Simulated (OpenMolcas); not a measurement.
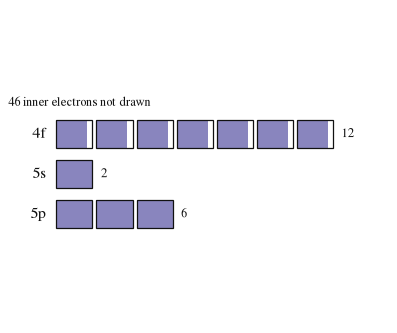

**Figure 1.** The outer shells of the leading configuration of the lowest level: a box for each of the 2l + 1 orbitals, shaded by the share of the shell that is filled, with the electron count at the right.

# Multiconfigurational calculation for Tm³⁺

- system: Tm³⁺, among 6 point charges of −1.5 e at 2.77 Å, octahedron (Oh), whose field is part of the energies.
- method: state-averaged SS-CASPT2, IPEA shift 0.25, imaginary shift 0.1 hartree, closed shells 5s 5p correlated, active space 12 electrons in the shell 4f, basis ANO-RCC-VTZP, DKH2 scalar Hamiltonian, spin-orbit coupling by RASSI with atomic mean-field integrals (OpenMolcas)

The input:
```
&GATEWAY
Coord
1

Tm 0.0 0.0 0.0
Basis=ANO-RCC-VTZP
Group=XYZ
NoMove
AngMom=0.0 0.0 0.0
AMFI
XField
3 Angstrom 0
2.770000 0.000000 0.000000 -1.500000
0.000000 2.770000 0.000000 -1.500000
0.000000 0.000000 2.770000 -1.500000
&SEWARD
&RASSCF
FileOrb=start.orb
Symmetry=1
Spin=3
nActEl=12 0 0
Inactive=15 12
Ras2=0 7
CIRoot=21 21 1
SDav=21
CIMx=300
Iter=120 100
PrWF=0.3
OrbListing=Nothing
MaxOrb=0
>>> COPY $Project.JobIph JOB001
&RASSCF
FileOrb=start.orb
Symmetry=1
Spin=1
nActEl=12 0 0
Inactive=15 12
Ras2=0 7
CIRoot=28 28 1
SDav=28
CIMx=300
Iter=120 100
PrWF=0.3
OrbListing=Nothing
MaxOrb=0
CIOnly
>>> COPY $Project.JobIph JOB002
&RASSI
NrOfJobIphs=2 21 27
1 2 3 4 5 6 7 8 9 10 11 12 13 14 15 16 17 18 19 20 21
1 2 3 4 5 6 7 8 9 10 11 12 13 14 15 16 17 18 19 20 21 22 23 24 25 26 27
IphNames
JOB001
JOB002
EJob
SpinOrbit
DIPRint=1.0
SOCoupling=1000.0
Subsets=2
Property=9
'ANGMOM' 1 'ANGMOM' 2 'ANGMOM' 3 'MLTPL  1' 1 'MLTPL  1' 2 'MLTPL  1' 3
'AMFI' 1 'AMFI' 2 'AMFI' 3
SOProperty=3
'ANGMOM' 1 'ANGMOM' 2 'ANGMOM' 3
>>> COPY JOB001 $Project.JobIph
&CASPT2
Multistate=21 1 2 3 4 5 6 7 8 9 10 11 12 13 14 15 16 17 18 19 20 21
NoMult
Frozen=14 9
IPEA=0.25
Imaginary=0.1
MaxIter=60
WThr=0.0 0.3 0.05
PrWF=0.5
NoMix
>>> COPY JOB002 $Project.JobIph
&CASPT2
Multistate=27 1 2 3 4 5 6 7 8 9 10 11 12 13 14 15 16 17 18 19 20 21 22
23 24 25 26 27
NoMult
Frozen=14 9
IPEA=0.25
Imaginary=0.1
MaxIter=60
WThr=0.0 0.3 0.05
PrWF=0.5
NoMix
```

The file start.orb holds starting orbitals from an earlier step. A driver script formed the levels outside the program, from RASSI's spin-orbit matrix and the CASPT2 energies (for multi-state variants, the effective Hamiltonian), averaged over the components of each term or state. The log and the time are those of the CASPT2 step.

Run as:
```bash
OMP_NUM_THREADS=1 MOLCAS_MEM=2252 MOLCAS_PROJECT=a pymolcas a.inp > a.log  # once for each step of the input, in one work folder
```

Output (extracts):
```
--- CASPT2 ---
Orbital specifications:
      -----------------------

      Symmetry species                           1   2
                                                ag  au
      Frozen orbitals                           14   9
      Inactive orbitals                          1   3
      Active orbitals                            0   7
      Secondary orbitals                        36  34
      Deleted orbitals                           0   0
      Number of basis functions                 51  53
Type of calculation                        SS-CASPT2
      Fock operator                              state-specific
      IPEA shift                                 0.25
      Real shift                                 0.00
      Imaginary shift                            0.10
      The input orbitals will be transformed to quasi-canonical
Reference energy:      -13558.5478612777
      E2 (Non-variational):      -1.0414922970
      Shift correction:          -0.0002455213
      E2 (Variational):          -1.0417378182
      Total energy:          -13559.5895990959
      Residual norm:              0.0000000897
      Reference weight:           0.88497
      Contributions to the CASPT2 correlation energy
      Active & Virtual Only:         -0.5284424579
      One Inactive Excited:          -0.3429390754
      Two Inactive Excited:          -0.1701107636
Reference energy:      -13558.5478612776
      E2 (Non-variational):      -1.0414585088
      Shift correction:          -0.0002454446
      E2 (Variational):          -1.0417039534
      Total energy:          -13559.5895652311
      Residual norm:              0.0000001024
      Reference weight:           0.88498
      Contributions to the CASPT2 correlation energy
      Active & Virtual Only:         -0.5284420899
      One Inactive Excited:          -0.3429122321
      Two Inactive Excited:          -0.1701041868
::    CASPT2 Root  1     Total energy: -13559.58959910
::    CASPT2 Root  2     Total energy: -13559.58956523
::    CASPT2 Root  3     Total energy: -13559.58959349
::    CASPT2 Root  4     Total energy: -13559.58940556
::    CASPT2 Root  5     Total energy: -13559.58904403
::    CASPT2 Root  6     Total energy: -13559.58898529
::    CASPT2 Root  7     Total energy: -13559.58906280
::    CASPT2 Root  8     Total energy: -13559.58907014
::    CASPT2 Root  9     Total energy: -13559.58894376
::    CASPT2 Root 10     Total energy: -13559.58895206
::    CASPT2 Root 11     Total energy: -13559.58885460
::    CASPT2 Root 12     Total energy: -13559.56078196
::    CASPT2 Root 13     Total energy: -13559.56119074
::    CASPT2 Root 14     Total energy: -13559.56116018
::    CASPT2 Root 15     Total energy: -13559.56118450
::    CASPT2 Root 16     Total energy: -13559.56094126
::    CASPT2 Root 17     Total energy: -13559.56095297
::    CASPT2 Root 18     Total energy: -13559.56095428
::    CASPT2 Root 19     Total energy: -13559.44680133
::    CASPT2 Root 20     Total energy: -13559.44680634
::    CASPT2 Root 21     Total energy: -13559.44681736
--- CASPT2 ---
Orbital specifications:
      -----------------------

      Symmetry species                           1   2
                                                ag  au
      Frozen orbitals                           14   9
      Inactive orbitals                          1   3
      Active orbitals                            0   7
      Secondary orbitals                        36  34
      Deleted orbitals                           0   0
      Number of basis functions                 51  53
Type of calculation                        SS-CASPT2
      Fock operator                              state-specific
      IPEA shift                                 0.25
      Real shift                                 0.00
      Imaginary shift                            0.10
      The input orbitals will be transformed to quasi-canonical
Reference energy:      -13558.5064691788
      E2 (Non-variational):      -1.0399394175
      Shift correction:          -0.0002436461
      E2 (Variational):          -1.0401830636
      Total energy:          -13559.5466522424
      Residual norm:              0.0000003001
      Reference weight:           0.88568
      Contributions to the CASPT2 correlation energy
      Active & Virtual Only:         -0.5279158262
      One Inactive Excited:          -0.3419325583
      Two Inactive Excited:          -0.1700910331
Reference energy:      -13558.5064691788
      E2 (Non-variational):      -1.0396249256
      Shift correction:          -0.0002430122
      E2 (Variational):          -1.0398679377
      Total energy:          -13559.5463371165
      Residual norm:              0.0000003012
      Reference weight:           0.88578
      Contributions to the CASPT2 correlation energy
      Active & Virtual Only:         -0.5277247736
      One Inactive Excited:          -0.3418073023
      Two Inactive Excited:          -0.1700928497
::    CASPT2 Root  1     Total energy: -13559.54665224
::    CASPT2 Root  2     Total energy: -13559.54633712
::    CASPT2 Root  3     Total energy: -13559.54666601
::    CASPT2 Root  4     Total energy: -13559.54552766
::    CASPT2 Root  5     Total energy: -13559.54549562
::    CASPT2 Root  6     Total energy: -13559.54912903
::    CASPT2 Root  7     Total energy: -13559.54918587
::    CASPT2 Root  8     Total energy: -13559.54965435
::    CASPT2 Root  9     Total energy: -13559.54479451
::    CASPT2 Root 10     Total energy: -13559.47795621
::    CASPT2 Root 11     Total energy: -13559.47800408
::    CASPT2 Root 12     Total energy: -13559.47769436
::    CASPT2 Root 13     Total energy: -13559.47760061
::    CASPT2 Root 14     Total energy: -13559.47765529
::    CASPT2 Root 15     Total energy: -13559.44678217
::    CASPT2 Root 16     Total energy: -13559.44716597
::    CASPT2 Root 17     Total energy: -13559.44265099
::    CASPT2 Root 18     Total energy: -13559.44324981
::    CASPT2 Root 19     Total energy: -13559.44327404
::    CASPT2 Root 20     Total energy: -13559.44943929
::    CASPT2 Root 21     Total energy: -13559.44752539
::    CASPT2 Root 22     Total energy: -13559.44745262
::    CASPT2 Root 23     Total energy: -13559.44733369
::    CASPT2 Root 24     Total energy: -13559.44519692
::    CASPT2 Root 25     Total energy: -13559.44461845
::    CASPT2 Root 26     Total energy: -13559.44453231
::    CASPT2 Root 27     Total energy: -13559.44776415
```

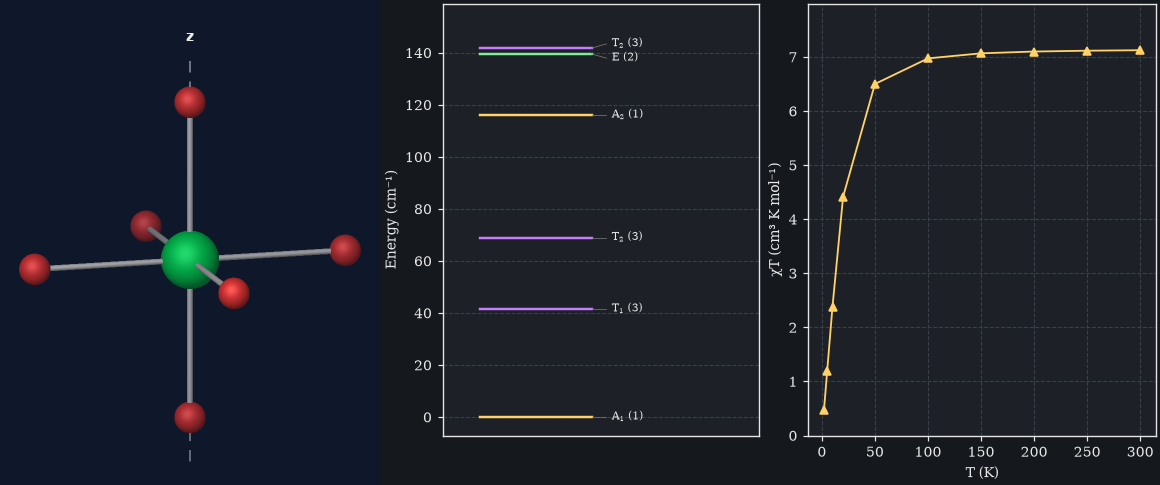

**Figure 2.** Tm³⁺ (4f¹²) among 6 point charges of −1.5 e at 2.77 Å, arranged as: octahedron (Oh), with its levels and susceptibility. Labels give the representation in O, Td, D4 or D3 as the site allows (double group for half-integer spin) where it could be assigned and, in brackets, the degeneracy; spin-free states, where drawn, share the zero of the spin-orbit levels. Powder susceptibility by Van Vleck's formula. The ground level is A₁, non-degenerate, 99 % from states of spin multiplicity 3 (of the 28 states of multiplicity 1, 27 enter the spin-orbit step), effective J = 6.00, with |mJ| = 4 the largest share (87 %). The next level lies at 42 cm⁻¹ (T₁). The lowest J multiplet spreads over 142 cm⁻¹. χT is 0.479 cm³ K mol⁻¹ at 2 K and 7.13 at 300 K, an effective moment of 7.55 μB.

Summary:

```tsv
quantity	value
outcome	converged
energy of the lowest spin-free term	−13559.58959 hartree
energy of the lowest spin-orbit level	−13559.62141 hartree
CASPT2 correlation energy	−1.0417 hartree
largest spread among components of a term	145.9 cm⁻¹
lowest reference weight	0.881
hardware	1 thread of Arm Neoverse N1, 24 GiB of memory available, shared host
wall time	50 s
```

Remarks:

The components of ¹T1, which symmetry makes degenerate, are split by 146 cm⁻¹ in CASPT2, and those of 5 more by over 50 cm⁻¹. This is an artefact; the levels of such states rest on averages and are uncertain by about as much. Caveats: point charges have no covalency.
